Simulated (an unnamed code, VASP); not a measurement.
# Cross-check of GaAs between VASP and the unnamed code

Wanted: the spread between two codes on one cell, functional and k mesh. The cell comes out of the VASP series on this material, whose earlier steps may have relaxed, scaled or displaced it; both programs get it as it stands.

Method: plane waves, with VASP 6.6.1 beside it; relaxation of cell and atoms at PBE, in the unnamed code.

## (1) The structure

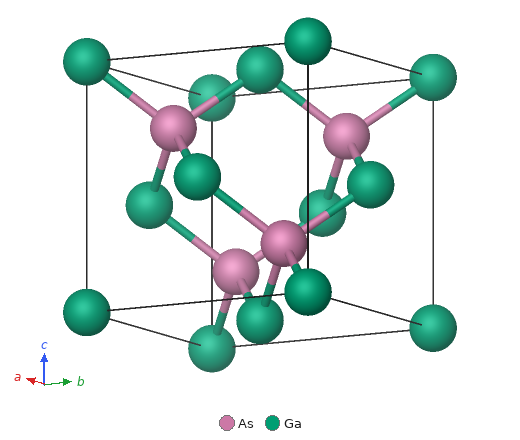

Start, viewed from a free direction; arsenic pink, gallium teal. This picture shows the conventional cell, with its axes. Bonds to atoms that aren't drawn are left out. Some periodic images of atoms are drawn too.

## (2) VASP: relaxation of cell and atoms, PBE

The relaxed volume is the usual yardstick between codes: its relative difference is about their pressure difference at one cell divided by the bulk modulus.

Lines of VASP's logs that name or quote its potential files are left out.

INCAR reads:

```
SYSTEM = GaAs
PREC = Accurate
ENCUT = 450
EDIFF = 1E-06
NELM = 100
ISMEAR = 0
SIGMA = 0.03
LREAL = .FALSE.
ALGO = Normal
GGA = PE
NBANDS = 15
LORBIT = 11
LWAVE = .FALSE.
LCHARG = .FALSE.
KPAR = 2
IBRION = 2
NSW = 50
ISIF = 3
EDIFFG = -0.01
```

POSCAR reads:

```
GaAs
1.0
    0.0000000000      2.8735082094      2.8735082094
    2.8735082094      0.0000000000      2.8735082094
    2.8735082094      2.8735082094      0.0000000000
As Ga
1 1
Direct
    0.7500000000      0.7500000000      0.7500000000
    0.0000000000      0.0000000000      0.0000000000
```

KPOINTS reads:

```
Automatic mesh
0
Gamma
6 6 6
0 0 0
```

The projector-augmented-wave data sets are As and Ga_d (PBE family, release 64).

Started as:

```bash
> mpirun -np 2 vasp_std
```

Numbers of over 12 decimals in the logs are rounded to 6 here.

What it wrote:

```text
[banner, memory and clock lines left out]
running    2 mpi-ranks, on    1 nodes
 distrk:  each k-point on    1 cores,    2 groups
 distr:  one band on    1 cores,    1 groups

 POSCAR found type information on POSCAR AsGa
 POSCAR found :  2 types and       2 ions
 LDA part: xc-table for (Slater+PW92), standard interpolation
 POSCAR, INCAR and KPOINTS ok, starting setup
 FFT: planning ... GRIDC
 FFT: planning ... GRID_SOFT
 FFT: planning ... GRID
 WAVECAR not read
 entering main loop
       N       E                     dE             d eps       ncg     rms          rms(c)
DAV:   1     0.773531877202E+02    0.77353E+02   -0.84333E+03   496   0.147E+03
DAV:   2    -0.230382454289E+01   -0.79657E+02   -0.76894E+02   557   0.292E+02
DAV:   3    -0.832171052873E+01   -0.60179E+01   -0.59985E+01   592   0.669E+01
DAV:   4    -0.840406721498E+01   -0.82357E-01   -0.82349E-01   600   0.876E+00
DAV:   5    -0.840524637324E+01   -0.11792E-02   -0.11791E-02   622   0.972E-01    0.277E+00
DAV:   6    -0.826303555621E+01    0.14221E+00   -0.22721E-01   762   0.800E+00    0.166E+00
DAV:   7    -0.824593150603E+01    0.17104E-01   -0.61045E-02   601   0.179E+00    0.560E-01
DAV:   8    -0.824691200281E+01   -0.98050E-03   -0.10234E-02   592   0.120E+00    0.922E-02
DAV:   9    -0.824732139177E+01   -0.40939E-03   -0.97755E-04   550   0.412E-01    0.531E-02
DAV:  10    -0.824739428623E+01   -0.72894E-04   -0.71649E-05   614   0.812E-02    0.290E-02
DAV:  11    -0.824745121358E+01   -0.56927E-04   -0.83532E-05   522   0.706E-02    0.371E-03
DAV:  12    -0.824745155956E+01   -0.34598E-06   -0.12741E-06   530   0.156E-02
   1 F= -.82474516E+01 E0= -.82474513E+01  d E =-.824745E+01
 curvature:   0.00 expect dE= 0.000E+00 dE for cont linesearch  0.000E+00
 trial: gam= 0.00000 g(F)=  0.259E-45 g(S)=  0.703E-06 ort = 0.000E+00 (trialstep = 0.100E+01)
 search vector abs. value=  0.703E-06
 reached required accuracy - stopping structural energy minimisation
```

From OUTCAR (step 2):

```text
ion  position               nearest neighbor table
   1  0.750  0.750  0.750-   2 2.49   2 2.49   2 2.49   2 2.49
   2  0.000  0.000  0.000-   1 2.49   1 2.49   1 2.49   1 2.49

  LATTYP: Found a face centered cubic cell.
 ALAT       =     5.7470164188

 Subroutine GETGRP returns: Found 24 space group operations
 (whereof 24 operations were pure point group operations)

The static configuration has the point symmetry T_d .

 Found     16 irreducible k-points:

   k-points           NKPTS =     16   k-points in BZ     NKDIM =     16   number of bands    NBANDS=     15

   dimension x,y,z NGX =    28 NGY =   28 NGZ =   28
   dimension x,y,z NGXF=    56 NGYF=   56 NGZF=   56

   ENCUT  =  450.0 eV  33.07 Ry    5.75 a.u.   7.03  7.03  7.03*2*pi/ulx,y,z

   NELECT =      18.0000    total number of electrons

 k-points in reciprocal lattice and weights: Automatic mesh
   0.00000000  0.00000000  0.00000000       0.005
   0.16666667  0.00000000  0.00000000       0.037
   0.33333333  0.00000000  0.00000000       0.037
   0.50000000  0.00000000  0.00000000       0.019
   0.16666667  0.16666667  0.00000000       0.028
   0.33333333  0.16666667  0.00000000       0.111
   0.50000000  0.16666667  0.00000000       0.111
  -0.33333333  0.16666667  0.00000000       0.111
  -0.16666667  0.16666667  0.00000000       0.056
[...]
-0.33333333  0.33333333  0.16666667       0.111
  -0.33333333  0.50000000  0.16666667       0.056

 average (electrostatic) potential at core
       1 -50.7206       2 -66.7867

 E-fermi :   3.5711

 k-point     1 :       0.0000    0.0000    0.0000
  band No.  band energies     occupation
    ...
      5     -11.1824      2.00000
      6      -8.8938      2.00000
      7       3.4928      1.99978
      8       3.4928      1.99978
      9       3.4928      1.99978
     10       3.6434      0.00066
     11       7.1964      0.00000
     12       7.1964      0.00000
     13       7.1964      0.00000
     14      10.9258      0.00000
    ...

 k-point     2 :       0.1667    0.0000    0.0000
  band No.  band energies     occupation
    ...
      5     -11.1825      2.00000
      6      -8.5962      2.00000
      7       0.7866      2.00000
      8       3.1389      2.00000
      9       3.1389      2.00000
     10       4.9191      0.00000
     11       7.7126      0.00000
     12       7.7126      0.00000
     13       8.0203      0.00000
     14      12.2545      0.00000
    ...

 k-point     3 :       0.3333    0.0000    0.0000
  band No.  band energies     occupation
    ...
      5     -11.1810      2.00000
      6      -7.8324      2.00000
      7      -1.7247      2.00000
      8       2.6249      2.00000
      9       2.6249      2.00000
     10       4.5595      0.00000
     11       8.1373      0.00000
     12       8.1373      0.00000
     13      10.4924      0.00000
     14      12.1360      0.00000
    ...

  Total       -0.0031174     -0.0031174     -0.0031174      0.0000000      0.0000000      0.0000000
  in kB       -0.1052542     -0.1052542     -0.1052542      0.0000000      0.0000000      0.0000000
  external PRESSURE =      -0.1052542 kB  Pullay stress =       0.0000000 kB

  energy-cutoff  :      450.00
  volume of cell :       47.45
      direct lattice vectors                 reciprocal lattice vectors
     0.000000000  2.873508209  2.873508209    -0.174003331  0.174003331  0.174003331
     2.873508209  0.000000000  2.873508209     0.174003331 -0.174003331  0.174003331
     2.873508209  2.873508209  0.000000000     0.174003331  0.174003331 -0.174003331

 POSITION                                       TOTAL-FORCE (eV/Angst)
 -----------------------------------------------------------------------------------
      4.31026      4.31026      4.31026        -0.000000      0.000000      0.000000
      0.00000      0.00000      0.00000         0.000000     -0.000000     -0.000000
 -----------------------------------------------------------------------------------
    total drift:                               -0.000003     -0.000003     -0.000003

  FREE ENERGIE OF THE ION-ELECTRON SYSTEM (eV)
  ---------------------------------------------------
  free  energy   TOTEN  =        -8.2474515596 eV

  energy  without entropy=       -8.2474510658  energy(sigma->0) =       -8.24745131

 reached required accuracy - stopping structural energy minimisation

 total charge
# of ion       s       p       d       tot
------------------------------------------
    1        1.210   1.569   0.028   2.807
    2        0.879   0.756   9.986  11.622
--------------------------------------------------
tot          2.089   2.326  10.014  14.429

[... 3 further parts left out ...]
```

CONTCAR:

```
GaAs
   1.00000000000000
     0.0000000000000000    2.8735082094000002    2.8735082094000002
     2.8735082094000002    0.0000000000000000    2.8735082094000002
     2.8735082094000002    2.8735082094000002    0.0000000000000000
  As              Ga
     1     1
Direct
     0.7500000000000000    0.7500000000000000    0.7500000000000000
     0.0000000000000000    0.0000000000000000    0.0000000000000000
```

## (3) the unnamed code: relaxation of cell and atoms, PBE

The unnamed code runs on its default PAW (the set named soft_2) files.

The same cell, functional, mesh and smearing now go to the unnamed code, which takes its cutoff from its data sets.

input.yaml reads:

```yaml
crystal:
  lattice:
    - [0.0, 2.8735082094, 2.8735082094]
    - [2.8735082094, 0.0, 2.8735082094]
    - [2.8735082094, 2.8735082094, 0.0]
  atoms:
    - { symbol: As, position: [0.75, 0.75, 0.75] }
    - { symbol: Ga, position: [0.0, 0.0, 0.0] }
hamiltonian:
  xc: pbe
  pseudopotentials: { kind: paw }
kpoints:
  mp_grid: { grid: [6, 6, 6] }
scf:
  occupations: { method: gaussian, width: 0.03 }
relax:
  f_tol: 0.01
  max_steps: 60
  cell: { stress_tol: 0.05 }
output:
  forces: true
  stress: true
  write_density: true
  write_potential: true
  elf: true
  volumetric_format: npy
```

Started as:

```bash
> dft run input.yaml --threads 4 --pin off --max-ram 9216MiB --backend cpu --events-out ev --progress --plain --runs-dir out
```

What it wrote:

```text
Engine: dft, aarch64-unknown-linux-gnu
Pseudopotentials: kind: paw
Pseudopotential: As, paw, valence charge 15, recommended cutoff 420 eV (normal), As.paw
Pseudopotential: Ga, paw, valence charge 13, recommended cutoff 420 eV (normal), Ga.paw
Functional definition: PBE
  parameter kappa = 0.804
  parameter beta = 0.066725
  exchange = pbe_x(kappa = kappa, mu = beta*pi^2/3)
  correlation = pbe_c(beta = beta)
Crystal: 2 atoms, lattice volume = 47.453 Å³
Basis set: ecut = 420 eV, 941 PW (Γ), exchange–correlation on 60×60×60 points (8 copies of the dense FFT grid, shifted against one another)
Bands: 18, of which v1, the nominal top of the filled ones, is band 14 counted from 1 (13 counted from 0)
Symmetry: 24 space group operations
Space group: F-43m (ITA 216), of the structure as read, at distance tolerance 3.6e-5 Å
k-points: 16 of 216 (time reversal used)
Non-local potential: As, projectors of the file, l = 0: 2, l = 1: 2, l = 2: 3, l = 3: 1
Non-local potential: Ga, projectors of the file, l = 0: 2, l = 1: 2, l = 2: 3, l = 3: 1
PAW form: soft (Blöchl's): semilocal exchange-correlation on the pseudo side does not see the compensation charge
PAW one-centre angular grid: As, 590 points (default); XC on 64 Gauss nodes
PAW one-centre angular grid: Ga, 590 points (default); XC on 64 Gauss nodes
Initial density: superposition of atomic densities (neutral atoms: chi_scale 0, normalization atom), corrected by the library's trained network
Initial wavefunctions: pseudopotential atomic-orbital guess
Functional: x = pbe(κ = 0.804, μ = 0.219515), c = pbe(β = 0.066725)
SCF iter   1: F=—  HF=-8639.836116 eV  |F-HF|=—  |Δ(HF+E_count)|=         —  Δρ=1.53e-3  dr2=1.76e-3  ethr=1.77e-3  ⟨swp⟩=5.9  Hψ=1331  notcnv=0
preconditioner: auto → none  [insulator: Δε(μ)=0.144 eV  Ē_g=15.256 eV  σ=0.030 eV  W_gap=1.00  n_scr=14 (ndim 8)  ℏωp=22.9 eV  f_vac=0.104  D(μ)=0.00/eV (n_scr^D=0)  ε∞_Penn≈3.2]
SCF iter   2: F=—  HF=-8639.835377 eV  |F-HF|=—  |Δ(HF+E_count)|=   7.39e-4  Δρ=6.64e-4  dr2=2.36e-4  ethr=6.29e-6  ⟨swp⟩=2.0  Hψ=621  notcnv=0
SCF iter   3: F=—  HF=-8639.835325 eV  |F-HF|=—  |Δ(HF+E_count)|=   5.21e-5  Δρ=2.38e-4  dr2=3.14e-5  ethr=8.43e-7  ⟨swp⟩=2.0  Hψ=432  notcnv=0
SCF iter   4: F=—  HF=-8639.835345 eV  |F-HF|=—  |Δ(HF+E_count)|=   2.02e-5  Δρ=1.18e-4  dr2=8.90e-6  ethr=1.12e-7  ⟨swp⟩=2.0  Hψ=407  notcnv=0
SCF iter   5: F=—  HF=-8639.835352 eV  |F-HF|=—  |Δ(HF+E_count)|=   6.46e-6  Δρ=3.51e-5  dr2=5.76e-7  ethr=3.18e-8  ⟨swp⟩=2.0  Hψ=352  notcnv=0
SCF iter   6: F=-8639.835352 eV  HF=-8639.835352 eV  |F-HF|=3.29e-9  |Δ(HF+E_count)|=   4.58e-7  Δρ=4.41e-6  dr2=1.43e-8  ethr=3.57e-10  ⟨swp⟩=7.9  Hψ=1807  notcnv=0
SCF 1 converged in 6 iterations: F = -8639.835352 eV  dr2 = 1.43e-8
  greatest PAW one-centre occupation: 0.999 electrons in one spin orbital (limit 2), on the As atom at site 0 (counted from 0), in its partial waves of l = 2
relax step   1: F+E_penalty+E_count = -8639.83535222 eV  Δ(F+E_penalty+E_count) = +0.000e0 eV  max|allowed force component| = 9.368e-17 eV/Å  Δτ_max = 0.0000 Å  P = -0.102 GPa  Ω = 47.453 Å³  (6 SCF iters, dr2 threshold 1.00e-7 eV, accepted)
[...]
relax step   2: F+E_penalty+E_count = -8639.83538994 eV  Δ(F+E_penalty+E_count) = -3.772e-5 eV  max|allowed force component| = 5.031e-17 eV/Å  Δτ_max = 0.0000 Å  P = -0.016 GPa  Ω = 47.387 Å³  energy of the carried Pulay correction = +1.327e-5 eV  (3 SCF iters, dr2 threshold 2.59e-8 eV, accepted)
[...]
relax step   3: F+E_penalty+E_count = -8639.83538053 eV  Δ(F+E_penalty+E_count) = +9.413e-6 eV  max|allowed force component| = 5.956e-17 eV/Å  Δτ_max = 0.0000 Å  P = -0.016 GPa  Ω = 47.387 Å³  stress off target by 1.58e-2 GPa  SCF on the basis re-selected at this cell (its energy is not comparable with the rows above)  (5 SCF iters)
basis re-selected at this cell: Δ(F+E_penalty+E_count) = +9.413e-6 eV, ΔP = -0.000 GPa vs the last step (what re-selecting the basis moved, of the pressure what is left beyond the Pulay correction that the steps carried, after the strain that the cell walked since its last selection, with what the two solves' SCF thresholds leave and, on support functions, any second-order correction that the steps lacked; it is no m [...]
SCF converged after 5 iterations
Free energy (F): -8639.835381 eV
Harris-Foulkes:  -8639.835381 eV  (|F-HF|=3.64e-12)
Internal energy: -8639.835380 eV  (E = F + TS)
E sigma→0 (E₀):  -8639.835380 eV
Entropy (-TS):   -0.000000 eV (-0.000 meV/atom)
Fermi energy:    7.642267 eV
--- Per-component energies (eV) ---
  E_band       = -327.019278
  E_kinetic    = 218.261978
  E_local      = -3984.931062  (includes V_loc(G=0)·N_el)
  E_nonlocal   = -245.646008
  E_hartree    = 2001.041239
  E_xc         = -147.799321
  E_vxc        = -136.596778  (∫ρ·V_xc dr)
  E_paw        = -3824.611426  (= ΣΔE_a)
  E_vpaw       = -180.189864  (= ΣTr[D̂ρ^β])
  E_aug_tail   = -0.000109  (compensation charges beyond the density's cutoff)
  E_ewald      = -2656.150671
  E_smearing   = -0.000000  (= −TS)
  E_closure    = 0.000000  (closes the sum)
  Σ components = -8639.835381   (vs F -8639.835381, Δ=0.00e0)
--- Forces (eV/Å), atoms counted from 1 ---
  atom   1  As     0.00000000    -0.00000000    -0.00000000
  atom   2  Ga    -0.00000000     0.00000000     0.00000000
  max |Σ_I F_I| component: 1.03e-16 eV/Å
--- Stress (GPa, compression-positive) ---
       -0.015817       0.000000       0.000000
        0.000000      -0.015817       0.000000
        0.000000       0.000000      -0.015817
  P = ⅓ Tr σ = -0.0158 GPa (-0.158 kbar)
--- Band table (eV; the first three rows and the last of 16) ---
  k-point 0: bands = [... 10 lower, -4.8371, 7.5587, 7.5587, 7.5587, 7.7200, 11.2771, 11.2771, 11.2771]
  k-point 1: bands = [... 10 lower, -4.5388, 4.8556, 7.2052, 7.2052, 8.9954, 11.7938, 11.7938, 12.0968]
  k-point 2: bands = [... 10 lower, -3.7739, 2.3429, 6.6911, 6.6911, 8.6365, 12.2187, 12.2187, 14.5682]
  k-point 15: bands = [... 10 lower, -2.5035, 1.0803, 4.4222, 4.5656, 10.8344, 10.9225, 14.4811, 14.8011]
--- Relaxed structure (2 steps of the walk, 2 accepted, 1 SCFs on fresh bases) ---
  F+E_penalty+E_count = -8639.83538053 eV   max|allowed force component| = 5.956e-17 eV/Å   (the final SCF, on the basis selected at the relaxed cell)
  cell:  # Å, volume = 47.3868 Å³
    - [0.0, 2.872163, 2.872163]
    - [2.872163, 0, 2.872163]
    - [2.872163, 2.872163, 0]
  atoms:
    - { symbol: As, position: [0.750000, 0.750000, 0.750000] }
    - { symbol: Ga, position: [0, 0, 0] }
```

The job ended after 1.2 s (4 threads of Arm Neoverse V2, shared host; peak memory 0.35 GiB).

## (4) Side by side

Known differences besides the PAW data sets themselves: both relaxations stop at a tolerance, which leaves soft axes loose, and VASP keeps its plane-wave basis; the data sets hold 28 valence electrons in the unnamed code (default PAW (the set named soft_2) files) and 18 in VASP; the cutoff is 420 eV in the unnamed code and 450 eV in VASP; VASP leaves aspherical gradient terms in its spheres out (LASPH is not set), the unnamed code keeps them; the unnamed code adds a Pulay correction to the stress that steers its cell, VASP none. Total energies have different zeros and are not compared.

Compared:

| quantity | unnamed code | VASP | difference |
| --- | --- | --- | --- |
| volume (Å³) | 47.39 | 47.45 | -0.14 % |
| edge a after relaxation, in the typed setting (Å) | 4.062 | 4.064 | -0.05 % |

The walks stopped with -0.02 GPa left in the unnamed code and -0.01 GPa in VASP; each walk ends within a tolerance, so the volume difference is uncertain by about these residues over the bulk modulus, most in soft cells.

## (5) Outcome

```json
{"difference in volume (relaxation of cell and atoms, PBE)": "-0.14 %"}
```

The difference in volume is -0.14 % (relaxation of cell and atoms, PBE), within the 1.2 % picked in this series as the mark of a large difference, as far as the stopping tolerances let one tell. Differences of this kind measure data sets and numerical settings, not the functional's error against experiment.

[Lines on the potential files, build, host, timing and source positions are cut from VASP's logs without a mark.]

[Logs are printed without paths, hosts, clocks, repeated set-up lines and the standing remarks that a program may print on its own settings, such as how far it seeks lower states.]

[Hosts, paths, dates, database ids (printed as entryN), source tags and the programs' standing remarks are cut or masked in the printed files.]
